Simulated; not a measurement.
## The substitutional impurity Nb_Si in SiC (P6_3mc) at charge −1

Aim: the structure, spin and electronic states of Nb_Si in SiC (P6_3mc) with charge −1. The model is a cell of 108 host atoms with 1 Si taken out and 1 Nb put in.

Method: plane-wave PAW DFT, r2SCAN; relaxation and single points of a defect supercell at fixed charge in a uniform background.

## Step 1: The structure

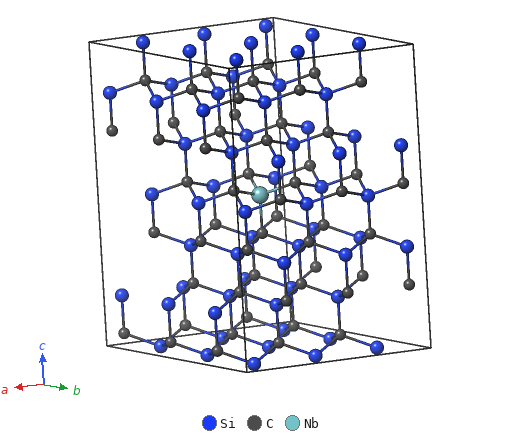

The cell as given, from a free direction (silicon blue, carbon dark grey, niobium teal). Some periodic images of atoms are drawn too.

The cell holds 108 atoms: 53 Si, 54 C and 1 Nb. Its edges and angles: a = 9.236 Å, b = 9.236 Å, c = 15.108 Å, α = 90.0°, β = 90.0°, γ = 120.0°. It derives from SiC (space group P6_3mc). Nearest the centre at fractional (0.667, 0.667, 0.500): Nb101 at 0.00 Å, C71 at 1.89 Å, C107 at 1.89 Å, C59 at 1.89 Å, C104 at 1.89 Å, Si77 at 3.08 Å, Si53 at 3.08 Å, Si5 at 3.08 Å. The cell carries charge −1.

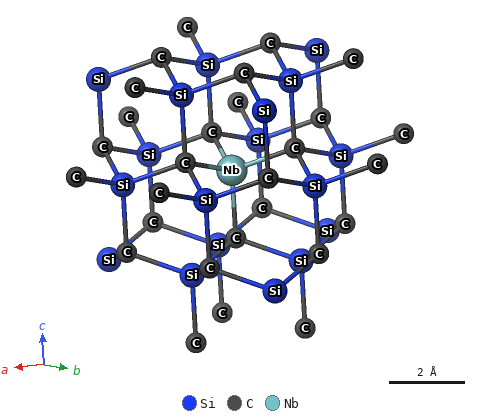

The atoms within 5 Å of the centre.

The host's dielectric constants go in as inputs: (7.09, 7.09, 7.35) for the electrons alone, (10.43, 10.43, 10.95) with the ions, computed on the host (DFPT, PBEsol, on the r2SCAN cell), and a cell off the functional's own equilibrium shifts the ionic part.

The cell's shortest repeat is 9.2 Å.

## Step 2: Relaxing the atoms, r2SCAN

Each atom starts 0.05 Å or so off its site in a random direction: a symmetric start keeps its symmetry, and would miss off-centre moves and Jahn–Teller distortions. Forces are taken at one point at (¼, ¼, ¼). The cell holds 1 electron more than the neutral one, with a uniform background that keeps it neutral on the whole.

The input, qm1.relax/input.yaml:

```yaml
crystal:
  lattice:
    - [9.23599493, 0.0, 0.0]
    - [-4.61799746, 7.99860624, 0.0]
    - [0.0, 0.0, 15.1078644]
  atoms:
    - { symbol: Si, position: [0.11111111, 0.22222222, 0.8329854] }
    - { symbol: Si, position: [0.22222222, 0.11111111, 0.3329854] }
[... 2 atom lines left out ...]
    - { symbol: Si, position: [0.0, 0.0, 0.49972248] }
[... 2 atom lines left out ...]
    - { symbol: C, position: [0.0, 0.0, 0.37436694] }
[... 2 atom lines left out ...]
    - { symbol: C, position: [0.22222222, 0.11111111, 0.54152848] }
[... 2 atom lines left out ...]
    - { symbol: Si, position: [0.22222222, 0.44444444, 0.3329854] }
    - { symbol: Si, position: [0.22222222, 0.44444444, 0.66650102] }
[... 7 atom lines left out ...]
    - { symbol: C, position: [0.22222222, 0.44444444, 0.54152848] }
[... 5 atom lines left out ...]
    - { symbol: Si, position: [0.0, 0.66666667, 0.49972248] }
[... 2 atom lines left out ...]
    - { symbol: C, position: [0.0, 0.66666667, 0.37436694] }
    - { symbol: C, position: [0.11111111, 0.88888889, 0.70799668] }
[... 1 atom line left out ...]
    - { symbol: C, position: [0.22222222, 0.77777778, 0.54152848] }
[... 5 atom lines left out ...]
    - { symbol: Si, position: [0.33333333, 0.0, 0.49972248] }
[... 3 atom lines left out ...]
    - { symbol: C, position: [0.44444444, 0.22222222, 0.70799668] }
[... 1 atom line left out ...]
    - { symbol: C, position: [0.55555556, 0.11111111, 0.54152848] }
[... 2 atom lines left out ...]
    - { symbol: Si, position: [0.55555556, 0.44444444, 0.3329854] }
    - { symbol: Si, position: [0.55555556, 0.44444444, 0.66650102] }
[... 1 atom line left out ...]
    - { symbol: Si, position: [0.33333333, 0.33333333, 0.49972248] }
[... 2 atom lines left out ...]
    - { symbol: C, position: [0.33333333, 0.33333333, 0.37436694] }
    - { symbol: C, position: [0.44444444, 0.55555556, 0.70799668] }
    - { symbol: C, position: [0.55555556, 0.44444444, 0.20799668] }
    - { symbol: C, position: [0.55555556, 0.44444444, 0.54152848] }
[... 2 atom lines left out ...]
    - { symbol: Si, position: [0.55555556, 0.77777778, 0.3329854] }
    - { symbol: Si, position: [0.55555556, 0.77777778, 0.66650102] }
[... 1 atom line left out ...]
    - { symbol: Si, position: [0.33333333, 0.66666667, 0.49972248] }
[... 2 atom lines left out ...]
    - { symbol: C, position: [0.33333333, 0.66666667, 0.37436694] }
    - { symbol: C, position: [0.44444444, 0.88888889, 0.70799668] }
    - { symbol: C, position: [0.55555556, 0.77777778, 0.20799668] }
    - { symbol: C, position: [0.55555556, 0.77777778, 0.54152848] }
[... 2 atom lines left out ...]
    - { symbol: Si, position: [0.88888889, 0.11111111, 0.3329854] }
    - { symbol: Si, position: [0.88888889, 0.11111111, 0.66650102] }
[... 1 atom line left out ...]
    - { symbol: Si, position: [0.66666667, 0.0, 0.49972248] }
[... 2 atom lines left out ...]
    - { symbol: C, position: [0.66666667, 0.0, 0.37436694] }
[... 2 atom lines left out ...]
    - { symbol: C, position: [0.88888889, 0.11111111, 0.54152848] }
[... 2 atom lines left out ...]
    - { symbol: Si, position: [0.88888889, 0.44444444, 0.3329854] }
    - { symbol: Si, position: [0.88888889, 0.44444444, 0.66650102] }
[... 1 atom line left out ...]
    - { symbol: Si, position: [0.66666667, 0.33333333, 0.49972248] }
[... 2 atom lines left out ...]
    - { symbol: C, position: [0.66666667, 0.33333333, 0.37436694] }
    - { symbol: C, position: [0.77777778, 0.55555556, 0.70799668] }
[... 1 atom line left out ...]
    - { symbol: C, position: [0.88888889, 0.44444444, 0.54152848] }
[... 2 atom lines left out ...]
    - { symbol: Si, position: [0.88888889, 0.77777778, 0.3329854] }
    - { symbol: Si, position: [0.88888889, 0.77777778, 0.66650102] }
[... 1 atom line left out ...]
    - { symbol: Nb, position: [0.66666667, 0.66666667, 0.49972248] }
[... 2 atom lines left out ...]
    - { symbol: C, position: [0.66666667, 0.66666667, 0.37436694] }
    - { symbol: C, position: [0.77777778, 0.88888889, 0.70799668] }
    - { symbol: C, position: [0.88888889, 0.77777778, 0.20799668] }
    - { symbol: C, position: [0.88888889, 0.77777778, 0.54152848] }
    - { symbol: C, position: [0.77777778, 0.88888889, 0.04152848] }
  host:
    repeats: [3, 3, 1]
    atoms:
      - { symbol: Si, position: [0.33333333, 0.66666667, 0.8329854] }
      - { symbol: Si, position: [0.66666667, 0.33333333, 0.3329854] }
      # ... 10 more atoms of the perfect host
total_charge: -1
basis:
  ecutwfc: 500
  xc_grid: 2
hamiltonian:
  xc: r2scan
  pseudopotentials: { kind: paw, paw: { folder: soft_1 } }
kpoints:
  mp_grid: { grid: [1, 1, 1], shift: [0.25, 0.25, 0.25] }
scf:
  occupations: { method: fixed }
  max_iter: 100
output:
  forces: true
  charged_corrections:
    epsilon: [7.09, 7.09, 7.35]
    static_epsilon: [10.43, 10.43, 10.95]
    defect_position: [0.666667, 0.666667, 0.499722]
relax:
  f_tol: 0.02
  max_steps: 80
  random_displacement: { amplitude: 0.05, seed: 8701 }
checkpoint:
  write: "../qm1.relax.run"
  compress: false
  write_wavefunctions: true
  write_every: 100000
```

Run with:

```
$ dft run input.yaml --threads 4 --pin off --max-ram 15073MiB --backend cpu --events-out ev --progress --plain --runs-dir out
```

Numbers of over 12 decimals in the logs are rounded to 6 here.

What it wrote:

```text
[... repeated set-up lines and file paths are left out, and long positions are rounded to six places ...]
Engine: dft, aarch64-unknown-linux-gnu
Pseudopotentials: kind: paw
Pseudopotential: Si, paw, valence charge 4, recommended cutoff 500 eV (meta_gga), soft_1/Si.paw
Pseudopotential: C, paw, valence charge 4, recommended cutoff 500 eV (meta_gga), soft_1/C.paw
Pseudopotential: Nb, paw, valence charge 13, recommended cutoff 500 eV (meta_gga), soft_1/Nb.paw
Functional definition: r2SCAN
  parameter k0 = 0.174
  parameter k1 = 0.065
  parameter a1 = 4.9479
  exchange = r2scan_x(k0 = k0, k1 = k1, a1 = a1)
  correlation = r2scan_c
Crystal: 108 atoms, lattice volume = 1116.095 Å³
Basis set: ecut = 500 eV, 28399 PW (Γ), exchange–correlation on 144×144×240 points (8 copies of the dense FFT grid, shifted against one another)
Bands: 329, of which v1, the nominal top of the filled ones, is band 221 counted from 1 (220 counted from 0)
Symmetry: 1 space group operations
k-points: 1
Non-local potential: Si, projectors of the file, l = 0: 2, l = 1: 2, l = 2: 1
Non-local potential: C, projectors of the file, l = 0: 2, l = 1: 2, l = 2: 1
Non-local potential: Nb, projectors of the file, l = 0: 3, l = 1: 2, l = 2: 2, l = 3: 1
PAW form: soft (Blöchl's): semilocal exchange-correlation on the pseudo side does not see the compensation charge
PAW frozen core: Si, regenerated for the run's functional (the file was generated under x = pbe(κ = 0.804, μ = 0.219515), c = pbe(β = 0.066725))
PAW frozen core: C, regenerated for the run's functional (the file was generated under x = pbe(κ = 0.804, μ = 0.219515), c = pbe(β = 0.066725))
PAW frozen core: Nb, regenerated for the run's functional (the file was generated under x = pbe(κ = 0.804, μ = 0.219515), c = pbe(β = 0.066725))
PAW one-centre angular grid: Si, 302 points (default); XC on 160 Gauss nodes
PAW one-centre angular grid: C, 302 points (default); XC on 219 of its mesh's 2255 points in the sphere
PAW one-centre angular grid: Nb, 590 points (default); XC on 160 Gauss nodes
Initial density: superposition of atomic densities (chi_scale 0.1, normalization cell, long waves kept (reshape's long-wave potential 0.34 eV rms))
Initial wavefunctions: pseudopotential atomic-orbital guess
Functional: x = r2scan, c = r2scan; τ floored in thin density (d = 2e-4 eV/Å³)
SCF iter   1: F=—  HF=-52098.687532 eV  |F-HF|=—  |Δ(HF+E_count)|=         —  Δρ=1.33e-1  dr2=2.50e2  dr2_τ=2.81e1  ethr=3.10e-3  ⟨swp⟩=5.0  Hψ=1124  notcnv=0  defer=105
preconditioner: auto → Resta (q_TF=auto, 2.338 Å⁻¹)  ε∞=3.9  [insulator: Δε(μ)=0.097 eV  Ē_g=13.522 eV  n_scr=244 (ndim 8)  ℏωp=23.2 eV  f_vac=0.000  ε∞_Penn≈3.9]
SCF iter   2: F=—  HF=-52038.162969 eV  |F-HF|=—  |Δ(HF+E_count)|=    6.05e1  Δρ=4.99e-2  dr2=2.76e1  dr2_τ=2.94e0  ethr=3.10e-3  ⟨swp⟩=3.0  Hψ=685  notcnv=0  defer=104
SCF iter   3: F=—  HF=-52040.541815 eV  |F-HF|=—  |Δ(HF+E_count)|=    2.38e0  Δρ=2.68e-2  dr2=1.66e1  dr2_τ=1.04e0  ethr=3.10e-3  ⟨swp⟩=4.0  Hψ=800  notcnv=0  defer=105
SCF iter   4: F=—  HF=-52039.739737 eV  |F-HF|=—  |Δ(HF+E_count)|=   8.02e-1  Δρ=1.46e-2  dr2=3.54e0  dr2_τ=2.29e-1  ethr=3.10e-3  ⟨swp⟩=3.0  Hψ=569  notcnv=0  defer=103
SCF iter   5: F=—  HF=-52039.664969 eV  |F-HF|=—  |Δ(HF+E_count)|=   7.48e-2  Δρ=6.12e-3  dr2=8.32e-1  dr2_τ=9.61e-3  ethr=8.01e-4  ⟨swp⟩=2.0  Hψ=340  notcnv=0  defer=106
SCF iter   6: F=—  HF=-52039.615018 eV  |F-HF|=—  |Δ(HF+E_count)|=   5.00e-2  Δρ=2.73e-3  dr2=4.56e-1  dr2_τ=3.59e-3  ethr=1.88e-4  ⟨swp⟩=4.0  Hψ=453  notcnv=0  defer=106
SCF iter   7: F=—  HF=-52039.598748 eV  |F-HF|=—  |Δ(HF+E_count)|=   1.63e-2  Δρ=1.41e-3  dr2=6.46e-2  dr2_τ=8.59e-4  ethr=1.03e-4  ⟨swp⟩=2.0  Hψ=230  notcnv=0  defer=106
SCF iter   8: F=—  HF=-52039.597565 eV  |F-HF|=—  |Δ(HF+E_count)|=   1.18e-3  Δρ=9.91e-4  dr2=2.40e-2  dr2_τ=5.49e-4  ethr=1.46e-5  ⟨swp⟩=2.0  Hψ=448  notcnv=0  defer=106
SCF iter   9: F=—  HF=-52039.598032 eV  |F-HF|=—  |Δ(HF+E_count)|=   4.67e-4  Δρ=1.18e-3  dr2=4.02e-2  dr2_τ=1.30e-3  ethr=5.44e-6  ⟨swp⟩=2.0  Hψ=230  notcnv=0  defer=106
SCF iter  10: F=—  HF=-52039.598553 eV  |F-HF|=—  |Δ(HF+E_count)|=   5.20e-4  Δρ=1.26e-3  dr2=4.38e-2  dr2_τ=1.89e-3  ethr=5.44e-6  ⟨swp⟩=2.0  Hψ=230  notcnv=0  defer=106
SCF iter  11: F=—  HF=-52039.597728 eV  |F-HF|=—  |Δ(HF+E_count)|=   8.25e-4  Δρ=5.33e-4  dr2=7.85e-3  dr2_τ=3.43e-5  ethr=5.44e-6  ⟨swp⟩=1.0  Hψ=227  notcnv=0  defer=103
SCF iter  12: F=—  HF=-52039.597317 eV  |F-HF|=—  |Δ(HF+E_count)|=   4.11e-4  Δρ=4.65e-5  dr2=5.64e-5  dr2_τ=1.03e-5  ethr=1.78e-6  ⟨swp⟩=1.0  Hψ=329  notcnv=0  defer=102
SCF iter  13: F=—  HF=-52039.597326 eV  |F-HF|=—  |Δ(HF+E_count)|=   9.17e-6  Δρ=2.87e-5  dr2=2.50e-5  dr2_τ=3.09e-7  ethr=1.28e-8  ⟨swp⟩=2.0  Hψ=447  notcnv=0  defer=102
SCF iter  14: F=-52039.597325 eV  HF=-52039.597327 eV  |F-HF|=2.16e-6  |Δ(HF+E_count)|=   2.74e-7  Δρ=9.17e-6  dr2=2.75e-6  dr2_τ=3.56e-8  ethr=2.26e-9  ⟨swp⟩=3.0  Hψ=782  notcnv=0
SCF 1 converged in 14 iterations: F = -52039.597325 eV  dr2 = 2.75e-6
  greatest PAW one-centre occupation: 1.001 electrons in one spin orbital (limit 2), on the Nb atom at site 100 (counted from 0), in its partial waves of l = 0
relax step   1: F+E_penalty+E_count = -52039.59732453 eV  Δ(F+E_penalty+E_count) = +0.000e0 eV  max|allowed force component| = 5.636e0 eV/Å  Δτ_max = 0.0000 Å  (14 SCF iters, dr2 threshold 1.00e-5 eV, accepted)
[... the SCF cycles and remarks between the steps are left out from here to the last step ...]
relax step   2: F+E_penalty+E_count = -52043.53084017 eV  Δ(F+E_penalty+E_count) = -3.934e0 eV  max|allowed force component| = 1.258e0 eV/Å  Δτ_max = 0.1277 Å  (9 SCF iters, dr2 threshold 1.00e-4 eV, accepted)
relax step   3: F+E_penalty+E_count = -52044.52493193 eV  Δ(F+E_penalty+E_count) = -9.941e-1 eV  max|allowed force component| = 1.753e0 eV/Å  Δτ_max = 0.2000 Å  (8 SCF iters, dr2 threshold 9.89e-5 eV, accepted)
relax step   4: F+E_penalty+E_count = -52044.69545518 eV  Δ(F+E_penalty+E_count) = -1.705e-1 eV  max|allowed force component| = 3.389e-1 eV/Å  Δτ_max = 0.1348 Å  (7 SCF iters, dr2 threshold 1.00e-4 eV, accepted)
relax step   5: F+E_penalty+E_count = -52044.70933606 eV  Δ(F+E_penalty+E_count) = -1.388e-2 eV  max|allowed force component| = 1.140e-1 eV/Å  Δτ_max = 0.0186 Å  (6 SCF iters, dr2 threshold 7.18e-6 eV, accepted)
relax step   6: F+E_penalty+E_count = -52044.71177540 eV  Δ(F+E_penalty+E_count) = -2.439e-3 eV  max|allowed force component| = 9.426e-2 eV/Å  Δτ_max = 0.0116 Å  (7 SCF iters, dr2 threshold 8.12e-7 eV, accepted)
relax step   7: F+E_penalty+E_count = -52044.71463272 eV  Δ(F+E_penalty+E_count) = -2.857e-3 eV  max|allowed force component| = 6.739e-2 eV/Å  Δτ_max = 0.0313 Å  (8 SCF iters, dr2 threshold 1.00e-6 eV, accepted)
relax step   8: F+E_penalty+E_count = -52044.71542596 eV  Δ(F+E_penalty+E_count) = -7.932e-4 eV  max|allowed force component| = 3.696e-2 eV/Å  Δτ_max = 0.0025 Å  (6 SCF iters, dr2 threshold 2.32e-6 eV, accepted)
relax step   9: F+E_penalty+E_count = -52044.71568527 eV  Δ(F+E_penalty+E_count) = -2.593e-4 eV  max|allowed force component| = 5.367e-3 eV/Å  Δτ_max = 0.0029 Å  (6 SCF iters, dr2 threshold 4.11e-7 eV, accepted)
iter 1 solved again at ethr=4.23e-11 eV; its pass at ethr=3.10e-3 eV (dr2=1.87e-7 eV) is discarded
SCF iter   1: F=—  HF=-52044.715685 eV  |F-HF|=—  |Δ(HF+E_count)|=         —  Δρ=3.51e-6  dr2=1.86e-7  dr2_τ=6.95e-9  ethr=4.23e-11  ⟨swp⟩=1.0  Hψ=741  notcnv=0  defer=102
SCF iter   2: F=-52044.715685 eV  HF=-52044.715685 eV  |F-HF|=1.25e-9  |Δ(HF+E_count)|=   2.60e-8  Δρ=2.15e-6  dr2=6.19e-8  dr2_τ=2.18e-9  ethr=2.26e-11  ⟨swp⟩=3.0  Hψ=915  notcnv=0
SCF 10 converged in 2 iterations: F = -52044.715685 eV  dr2 = 6.19e-8
relax step  10: F+E_penalty+E_count = -52044.71568532 eV  Δ(F+E_penalty+E_count) = -5.074e-8 eV  max|allowed force component| = 5.500e-3 eV/Å  Δτ_max = 0.0000 Å  (2 SCF iters, accepted)
NSCF: frozen V_eff on 1 k-points
the band table was solved once a step of the walk had ended and its energy, with any forces and stress, was formed, with the checks that follow a solve (1692 applications of the Hamiltonian). They found nothing against the state; [...]
iter 1 solved again at ethr=1.39e-11 eV; its pass at ethr=3.10e-3 eV (dr2=6.15e-8 eV) is discarded
SCF iter   1: F=—  HF=-52044.715685 eV  |F-HF|=—  |Δ(HF+E_count)|=         —  Δρ=2.15e-6  dr2=6.19e-8  dr2_τ=2.18e-9  ethr=1.39e-11  ⟨swp⟩=1.0  Hψ=915  notcnv=0
SCF iter   2: F=-52044.715685 eV  HF=-52044.715685 eV  |F-HF|=3.57e-8  |Δ(HF+E_count)|=   1.78e-8  Δρ=1.78e-6  dr2=7.05e-8  dr2_τ=3.13e-9  ethr=1.39e-11  ⟨swp⟩=4.0  Hψ=782  notcnv=0
SCF 11 converged in 2 iterations: F = -52044.715685 eV  dr2 = 7.05e-8
NSCF: frozen V_eff on 1 k-points
the band table was solved once a step of the walk had ended and its energy, with any forces and stress, was formed, with the checks that follow a solve (1058 applications of the Hamiltonian). They found nothing against the state; [...]
SCF converged after 2 iterations
Free energy (F): -52044.715685 eV
Harris-Foulkes:  -52044.715685 eV  (|F-HF|=3.57e-8)
Internal energy: -52044.715685 eV  (E = F + TS)
E sigma→0 (E₀):  -52044.715685 eV
Fermi energy:    12.042555 eV
--- Per-component energies (eV) ---
  E_band       = 1252.344487
  E_kinetic    = 7574.957242
  E_local      = -6395.464851  (includes V_loc(G=0)·N_el)
  E_nonlocal   = 2459.200915
  E_hartree    = 2242.448854
  E_xc         = -5599.747918
  E_vxc        = -6554.649449  (∫ρ·V_xc dr)
  E_paw        = -36057.743323  (= ΣΔE_a)
  E_vpaw       = -625.630318  (= ΣTr[D̂ρ^β])
  E_aug_tail   = 0.000811  (compensation charges beyond the density's cutoff)
  E_vtau       = 309.040955  (kinetic-family band-sum trace: ∫τ·v_τ [+ j·A + Jᵃ·Aᵃ] dr)
  E_ewald      = -16262.786241
  E_core_change = -5.581174  (= ΣΔE_core)
  E_smearing   = -0.000000  (= −TS)
  E_closure    = 0.000000  (closes the sum)
  E_deformation_potential = -18.277230  (in the stress; not in F)
  Σ components = -52044.715685   (vs F -52044.715685, Δ=0.00e0)
--- Forces (eV/Å), atoms counted from 1 ---
  atom   1  Si     0.00036621    -0.00008871    -0.00064177
  atom   2  Si    -0.00005631     0.00012711    -0.00236961
  [... 2 atoms left out ...]
  atom   5  Si    -0.00066479     0.00113943    -0.00092025
  [... 47 atoms left out ...]
  atom  53  Si     0.00165628     0.00239723    -0.00022563
  [... 5 atoms left out ...]
  atom  59  C     -0.00286914     0.00050572    -0.00147996
  [... 5 atoms left out ...]
  atom  65  Si     0.00084461    -0.00116098    -0.00022306
  [... 5 atoms left out ...]
  atom  71  C      0.00079218    -0.00240929    -0.00002452
  [... 5 atoms left out ...]
  atom  77  Si    -0.00008183    -0.00222737     0.00010012
  [... 11 atoms left out ...]
  atom  89  Si     0.00072260     0.00033708     0.00119614
  [... 11 atoms left out ...]
  atom 101  Nb    -0.00498042     0.00536225     0.00054022
  [... 2 atoms left out ...]
  atom 104  C     -0.00143133    -0.00233254     0.00251051
  [... 2 atoms left out ...]
  atom 107  C     -0.00000596    -0.00126973    -0.00057786
  [... 1 atom left out ...]
  max |Σ_I F_I| component: 7.62e-2 eV/Å
--- Charged-cell corrections in eV (Makov–Payne, q = -1.000 e, ε = [10.430, 10.430, 10.950]) ---
  F (periodic)     = -52044.715685  (uncorrected; the corrections below are reported, never added to it)
  E_corr1          = +0.166523  (monopole, q²α_M/2ε̄L, of the cell on which ε is isotropic)
  F Makov-Payne    = -52044.549163  (F + E_corr1; no measured alignment; for a localised charge, not one spread in a band: unchecked)
  no potential alignment in this run, which stands beside a crystal: run the host's input off dft write-host-input, and read the two finished runs by dft place-levels (neither reads a slab, a wire or a sheet, whose cell leaves a vacuum)
--- Band table (eV) ---
  k-point 0: bands = ["-45.5632", "-21.3766", "-21.0437", "-20.9826", [... 321 left out ...] "18.2390", "18.2641", "18.2944", "18.3289"]
--- Relaxed structure (10 steps of the walk, 10 accepted, 0 SCFs on fresh bases) ---
  F+E_penalty+E_count = -52044.71568532 eV   max|allowed force component| = 5.500e-3 eV/Å
  atoms:
    - { symbol: Si, position: [0.111960, 0.221852, 0.832913] }
    - { symbol: Si, position: [0.220744, 0.111754, 0.333498] }
    [... 2 atoms left out ...]
    - { symbol: Si, position: [-0.000904, -0.001107, 0.501620] }
    [... 47 atoms left out ...]
    - { symbol: Si, position: [0.329684, 0.330341, 0.501342] }
    [... 5 atoms left out ...]
    - { symbol: C, position: [0.545939, 0.423113, 0.547918] }
    [... 5 atoms left out ...]
    - { symbol: Si, position: [0.332482, 0.668018, 0.500904] }
    [... 5 atoms left out ...]
    - { symbol: C, position: [0.549581, 0.786998, 0.545144] }
    [... 5 atoms left out ...]
    - { symbol: Si, position: [0.665635, 0.001337, 0.501507] }
    [... 11 atoms left out ...]
    - { symbol: Si, position: [0.666557, 0.330946, 0.500510] }
    [... 11 atoms left out ...]
    - { symbol: Nb, position: [0.656193, 0.653531, 0.492434] }
    [... 2 atoms left out ...]
    - { symbol: C, position: [0.665228, 0.670216, 0.358618] }
    [... 2 atoms left out ...]
    - { symbol: C, position: [0.899325, 0.782814, 0.546233] }
    [... 1 atom left out ...]
```

It took 5.5 min on 4 threads of Arm Neoverse V1, shared host; peak memory 3.1 GiB.

(Continued in part 2 of 2.)

[Logs are printed without paths, hosts, clocks, repeated set-up lines and the standing remarks that a program may print on its own settings, such as how far it seeks lower states.]

[Hosts, paths, dates, database ids (printed as entryN), source tags and the programs' standing remarks are cut or masked in the printed files.]

[A defect's name tells the site on which it was built; relaxed atoms can leave that site.]

[For some hosts the program warned that the k-mesh of the response run may be too coarse for force constants and the static dielectric constant; such warnings are not shown here.]
